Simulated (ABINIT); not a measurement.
# Band structure of CsCdF₃

CsCdF₃, cubic, space group Pm3̄m (No. 221), with a = 4.487 Å. The plot shows bands computed with LDA in ABINIT (a plane-wave cutoff of 1279 eV). Dots are the computed points. Zero is the top of the valence band.

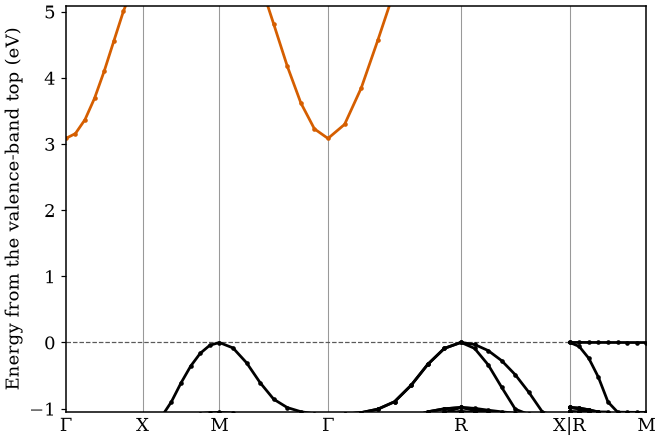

On the lines shown, the highest filled state is at R, the lowest empty one at Γ. The gap between them is 3.08 eV and indirect; the smallest vertical gap is 4.17 eV, at Γ. Another maximum, at M, lies only 2 meV lower. LDA as a rule gives too small a gap, so the measured one is probably larger. Spin–orbit coupling isn't included.

| point | highest filled (eV) | lowest empty (eV) | difference (eV) |
| --- | --- | --- | --- |
| Γ | −1.09 | 3.08 | 4.17 |
| X | −1.12 | 5.53 | 6.65 |
| M | 0.00 | 6.29 | 6.29 |
| R | 0.00 | 7.03 | 7.03 |

Some of these levels lie outside the frame of the plot.

Wall times in the study that this comes from, which may hold more runs than are used here (ABINIT, LDA, CsCdF3, 5 atoms, cutoff 47 Ha), all on 8 MPI ranks of Arm Neoverse V2, shared host:

| run | k-mesh | wall time |
| --- | --- | --- |
| SCF | 6×6×6 | 54 s |
| bands | – | 78 s |

Each time is that of one step. Some steps read the files of earlier runs, which need not all be listed here.
